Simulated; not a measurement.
**BrClH4N2Si: single points with varied inputs**

How do the results and run time of BrClH4N2Si respond when the settings are drawn wide?

The runs use an electronic-structure code, Gaussian basis; the settings change from run to run.

### 1 The relaxed structure

An earlier PBE0-D4 in a triple-zeta def2 set relaxation fixed the geometry.

SMILES `N[Si](N)(Cl)Br`, 9 atoms, charge 0, spin multiplicity 1.

Atoms are counted from 1 here; the program's logs count them from 0.

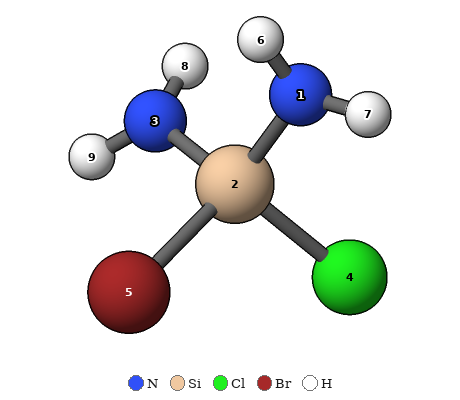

The structure; nitrogen blue, silicon light orange, chlorine green, bromine red, hydrogen white; atoms are numbered from 1 in the order of the file.

### 2 LC-wPBE/def2-mTZVP

Options: a grid of angular degree 47.

File in.yaml:

```yaml
crystal:
  periodic: [false, false, false]
  atoms:
    - {symbol: N, position_ang: [-0.571463, 1.271006, -0.470529]}
    - {symbol: Si, position_ang: [0.239613, -0.204873, -0.327266]}
    - {symbol: N, position_ang: [-0.030681, -0.831734, 1.217811]}
    - {symbol: Cl, position_ang: [-0.437465, -1.326735, -1.911523]}
    - {symbol: Br, position_ang: [2.457286, -0.148100, -0.526476]}
    - {symbol: H, position_ang: [-0.402678, 2.000410, 0.203610]}
    - {symbol: H, position_ang: [-0.804256, 1.635087, -1.379686]}
    - {symbol: H, position_ang: [-0.972815, -0.947934, 1.555584]}
    - {symbol: H, position_ang: [0.610959, -1.493424, 1.621374]}
basis:
  gaussian: {orbitals: def2-mTZVP, final_grid: {core_spheres: 20, valence_spheres: 16, degree: 47}}
hamiltonian: {xc: {name: LC-wPBE}}
output: {forces: true}
```

Launch:

```
dft run in.yaml --threads 4 --pin off --events-out ev --progress --plain --max-ram 10444MiB
```

The program printed, cut to the lines that bear on the results:

```text
Functional definition: LC-wPBE
  name "LC-wPBE"
  cite "Vydrov & Scuseria, J. Chem. Phys. 125, 234109 (2006) doi:10.1063/1.2409292"
  cite "Heyd & Scuseria, J. Chem. Phys. 120, 7274 (2004) doi:10.1063/1.1668634"
  cite "Ernzerhof & Perdew, J. Chem. Phys. 109, 3313 (1998) doi:10.1063/1.476928"
  cite "Perdew, Burke & Ernzerhof, Phys. Rev. Lett. 77, 3865 (1996) doi:10.1103/PhysRevLett.77.3865"
  parent pbe
[...]
1261 factors; their error is unknown
413 factors; integrals over basis functions are off by at most 1.2e-5 eV
[...]
mean field -93480.37813878 eV, -3435.3405333240 hartree, gradient 2.3e-5 eV, S^2 0.000000; 0 other end points of the search recorded, 0 dependent functions left out
[...]
reference -93480.37813878 eV, -3435.3405333243 hartree; 42, 42 occupied and 88, 88 virtual orbitals, 1261 factors
Total energy: -93480.37813878 eV, -3435.3405333243 hartree
Atom 0 at    -0.571463     1.271006    -0.470529 Å, force     0.050363    -0.031774    -0.059884 eV/Å
Atom 1 at     0.239613    -0.204873    -0.327266 Å, force     0.156042    -0.002216    -0.022748 eV/Å
Atom 2 at    -0.030681    -0.831734     1.217811 Å, force     0.024342    -0.041097    -0.067433 eV/Å
Atom 3 at    -0.437465    -1.326735    -1.911523 Å, force    -0.006291    -0.010285    -0.001208 eV/Å
Atom 4 at     2.457286    -0.148100    -0.526476 Å, force    -0.121292     0.002330     0.006230 eV/Å
Atom 5 at    -0.402678     2.000410     0.203610 Å, force    -0.021660     0.063072     0.055064 eV/Å
Atom 6 at    -0.804256     1.635087    -1.379686 Å, force    -0.055595     0.070320    -0.056077 eV/Å
Atom 7 at    -0.972815    -0.947934     1.555584 Å, force    -0.061339     0.004601     0.059198 eV/Å
Atom 8 at     0.610959    -1.493424     1.621374 Å, force     0.035430    -0.054950     0.086857 eV/Å
Dipole moment:    -0.293217     0.230365     0.375078 e Å
```

Run time: 3.1 s. Hardware: 4 threads of Arm Neoverse V1, shared host; peak memory 0.28 GiB.

Largest force 0.158 eV/Å, dipole 2.54 D.

### 3 PBE0-DH/aug-cc-pVDZ

Options: coordinates scaled by 1.05.

File in.yaml:

```yaml
crystal:
  periodic: [false, false, false]
  atoms:
    - {symbol: N, position_ang: [-0.600036, 1.334556, -0.494055]}
    - {symbol: Si, position_ang: [0.251593, -0.215117, -0.343629]}
    - {symbol: N, position_ang: [-0.032215, -0.873320, 1.278702]}
    - {symbol: Cl, position_ang: [-0.459338, -1.393072, -2.007099]}
    - {symbol: Br, position_ang: [2.580150, -0.155505, -0.552800]}
    - {symbol: H, position_ang: [-0.422812, 2.100430, 0.213791]}
    - {symbol: H, position_ang: [-0.844469, 1.716842, -1.448670]}
    - {symbol: H, position_ang: [-1.021455, -0.995331, 1.633363]}
    - {symbol: H, position_ang: [0.641507, -1.568096, 1.702443]}
basis:
  gaussian: {orbitals: aug-cc-pVDZ}
hamiltonian: {xc: {name: PBE0-DH}}
output: {forces: true}
```

Same command.

The program printed, cut to the lines that bear on the results:

```text
Functional definition: PBE0-DH
  name "PBE0-DH"
  cite "Brémond & Adamo, J. Chem. Phys. 135, 024106 (2011) doi:10.1063/1.3604569"
  cite "Perdew, Burke & Ernzerhof, Phys. Rev. Lett. 77, 3865 (1996) doi:10.1103/PhysRevLett.77.3865"
[...]
1731 factors; integrals over basis functions are off by at most 8.6e-4 eV
[...]
mean field -93469.69511564 eV, -3434.9479394650 hartree, gradient 3.7e-6 eV, S^2 0.000000; 0 other end points of the search recorded, 0 dependent functions left out
21 core orbitals not correlated: weight in the atoms' cores, before any rotation towards them, 1.000 or more for the frozen orbitals, at most 0.000 for the correlated occupied ones
reference -93469.69515255 eV, -3434.9479408213 hartree; 21, 21 occupied and 130, 130 virtual orbitals, 1731 factors
second order -25.62315813 eV of doubles, -0.00000000 eV of singles
[...]
Total energy: -93472.89804732 eV, -3435.0656450330 hartree
Atom 0 at    -0.600036     1.334556    -0.494055 Å, force     0.420911     0.500823    -0.236861 eV/Å
Atom 1 at     0.251593    -0.215117    -0.343629 Å, force    -0.264583     0.218306     0.369383 eV/Å
Atom 2 at    -0.032215    -0.873320     1.278702 Å, force    -0.215110    -0.622091     0.004681 eV/Å
Atom 3 at    -0.459338    -1.393072    -2.007099 Å, force     0.467175     0.781454     1.033584 eV/Å
Atom 4 at     2.580150    -0.155505    -0.552800 Å, force    -1.370319    -0.073041     0.127279 eV/Å
Atom 5 at    -0.422812     2.100430     0.213791 Å, force    -0.204459    -1.475967    -1.358509 eV/Å
Atom 6 at    -0.844469     1.716842    -1.448670 Å, force     0.592581    -0.757811     1.769228 eV/Å
Atom 7 at    -1.021455    -0.995331     1.633363 Å, force     1.850829     0.174579    -0.782889 eV/Å
Atom 8 at     0.641507    -1.568096     1.702443 Å, force    -1.277024     1.253748    -0.925896 eV/Å
Dipole moment:    -0.314448     0.242208     0.391604 e Å
```

It took 14 s on 4 threads of Arm Neoverse V1, shared host; peak memory 0.68 GiB.

Largest force 2.017 eV/Å, dipole 2.68 D.

### 4 PBE0-DH/cc-pVDZ

Options: atoms shaken by 0.03 Å.

File in.yaml:

```yaml
crystal:
  periodic: [false, false, false]
  atoms:
    - {symbol: N, position_ang: [-0.523964, 1.292116, -0.517799]}
    - {symbol: Si, position_ang: [0.171390, -0.181242, -0.336742]}
    - {symbol: N, position_ang: [0.021384, -0.890686, 1.207402]}
    - {symbol: Cl, position_ang: [-0.411416, -1.284543, -1.919758]}
    - {symbol: Br, position_ang: [2.439312, -0.148839, -0.510395]}
    - {symbol: H, position_ang: [-0.388431, 1.994942, 0.243201]}
    - {symbol: H, position_ang: [-0.780907, 1.627405, -1.355978]}
    - {symbol: H, position_ang: [-0.999433, -0.968309, 1.582844]}
    - {symbol: H, position_ang: [0.588264, -1.454733, 1.640910]}
basis:
  gaussian: {orbitals: cc-pVDZ}
hamiltonian: {xc: {name: PBE0-DH}}
output: {forces: true}
```

The command is unchanged.

The program printed, cut to the lines that bear on the results:

```text
Functional definition: PBE0-DH
  name "PBE0-DH"
  cite "Brémond & Adamo, J. Chem. Phys. 135, 024106 (2011) doi:10.1063/1.3604569"
  cite "Perdew, Burke & Ernzerhof, Phys. Rev. Lett. 77, 3865 (1996) doi:10.1103/PhysRevLett.77.3865"
[...]
1138 factors; integrals over basis functions are off by at most 1.1e-3 eV
[...]
mean field -93468.82252318 eV, -3434.9158722833 hartree, gradient 2.4e-6 eV, S^2 0.000000; 0 other end points of the search recorded, 0 dependent functions left out
21 core orbitals not correlated: weight in the atoms' cores, before any rotation towards them, 1.000 or more for the frozen orbitals, at most 0.000 for the correlated occupied ones
reference -93468.82253940 eV, -3434.9158728795 hartree; 21, 21 occupied and 69, 69 virtual orbitals, 1138 factors
second order -23.20952113 eV of doubles, -0.00000000 eV of singles
[...]
Total energy: -93471.72372954 eV, -3435.0224896507 hartree
Atom 0 at    -0.523964     1.292116    -0.517799 Å, force     0.271711     0.973766     5.066243 eV/Å
Atom 1 at     0.171390    -0.181242    -0.336742 Å, force     2.525614    -1.690164     0.984053 eV/Å
Atom 2 at     0.021384    -0.890686     1.207402 Å, force    -7.713518     4.396165    -2.098978 eV/Å
Atom 3 at    -0.411416    -1.284543    -1.919758 Å, force    -0.547770    -0.648653    -0.902914 eV/Å
Atom 4 at     2.439312    -0.148839    -0.510395 Å, force    -0.115633     0.064875    -0.046817 eV/Å
Atom 5 at    -0.388431     1.994942     0.243201 Å, force    -0.247160    -0.815405    -1.282803 eV/Å
Atom 6 at    -0.780907     1.627405    -1.355978 Å, force    -1.165133     1.681197    -3.671311 eV/Å
Atom 7 at    -0.999433    -0.968309     1.582844 Å, force     2.705405     0.096111    -0.882738 eV/Å
Atom 8 at     0.588264    -1.454733     1.640910 Å, force     4.286485    -4.057892     2.835265 eV/Å
Dipole moment:    -0.569398     0.302870     0.421695 e Å
```

Wall time 5.5 s (4 threads of Arm Neoverse V1, shared host); peak memory 0.3 GiB.

Largest force 9.123 eV/Å, dipole 3.70 D.

### 5 wPBEh/def2-TZVP

Options: charge -1, multiplicity 2, high accuracy.

File in.yaml:

```yaml
crystal:
  periodic: [false, false, false]
  atoms:
    - {symbol: N, position_ang: [-0.571463, 1.271006, -0.470529]}
    - {symbol: Si, position_ang: [0.239613, -0.204873, -0.327266]}
    - {symbol: N, position_ang: [-0.030681, -0.831734, 1.217811]}
    - {symbol: Cl, position_ang: [-0.437465, -1.326735, -1.911523]}
    - {symbol: Br, position_ang: [2.457286, -0.148100, -0.526476]}
    - {symbol: H, position_ang: [-0.402678, 2.000410, 0.203610]}
    - {symbol: H, position_ang: [-0.804256, 1.635087, -1.379686]}
    - {symbol: H, position_ang: [-0.972815, -0.947934, 1.555584]}
    - {symbol: H, position_ang: [0.610959, -1.493424, 1.621374]}
basis:
  gaussian: {orbitals: def2-TZVP}
total_charge: -1
magnetization: {spin_polarized: true, initial_magnetization: 1}
hamiltonian: {xc: {name: wPBEh}}
accuracy: high
output: {forces: true}
```

Same command.

The program printed, cut to the lines that bear on the results:

```text
Functional definition: wPBEh
  name "wPBEh"
  cite "Heyd, Scuseria & Ernzerhof, J. Chem. Phys. 118, 8207 (2003) doi:10.1063/1.1564060"
  cite "Krukau, Vydrov, Izmaylov & Scuseria, J. Chem. Phys. 125, 224106 (2006) doi:10.1063/1.2404663"
  cite "Heyd & Scuseria, J. Chem. Phys. 120, 7274 (2004) doi:10.1063/1.1668634"
  cite "Ernzerhof & Perdew, J. Chem. Phys. 109, 3313 (1998) doi:10.1063/1.476928"
  cite "Perdew, Burke & Ernzerhof, Phys. Rev. Lett. 77, 3865 (1996) doi:10.1103/PhysRevLett.77.3865"
  parent pbe
[...]
3491 factors; integrals over basis functions are off by at most 3.0e-8 eV
116 factors; integrals over basis functions are off by at most 2.0e-9 eV
[...]
mean field -93478.65966647 eV, -3435.2773806317 hartree, gradient 6.2e-8 eV, S^2 0.750994; 6 other end points of the search recorded, 0 dependent functions left out
[...]
reference -93478.65967015 eV, -3435.2773807667 hartree; 43, 42 occupied and 165, 166 virtual orbitals, 3491 factors
Total energy: -93478.65967015 eV, -3435.2773807667 hartree
Atom 0 at    -0.571463     1.271006    -0.470529 Å, force    -0.375313    -0.172749    -0.068540 eV/Å
Atom 1 at     0.239613    -0.204873    -0.327266 Å, force    -0.634698     0.498915     0.842481 eV/Å
Atom 2 at    -0.030681    -0.831734     1.217811 Å, force     0.297738     0.179705     0.058710 eV/Å
Atom 3 at    -0.437465    -1.326735    -1.911523 Å, force    -0.507346    -0.785334    -1.129235 eV/Å
Atom 4 at     2.457286    -0.148100    -0.526476 Å, force     1.815437     0.005485    -0.219660 eV/Å
Atom 5 at    -0.402678     2.000410     0.203610 Å, force     0.036639     0.416575     0.441317 eV/Å
Atom 6 at    -0.804256     1.635087    -1.379686 Å, force    -0.153925     0.324682    -0.533488 eV/Å
Atom 7 at    -0.972815    -0.947934     1.555584 Å, force    -0.746413    -0.052594     0.355207 eV/Å
Atom 8 at     0.610959    -1.493424     1.621374 Å, force     0.267879    -0.414685     0.253207 eV/Å
Dipole moment:     0.513918    -0.151215    -0.306736 e Å
```

It took 32 s on 4 threads of Arm Neoverse V1, shared host; peak memory 1.7 GiB.

Largest force 1.829 eV/Å, ⟨S²⟩ 0.751.

(Continued in part 2 of 2.)
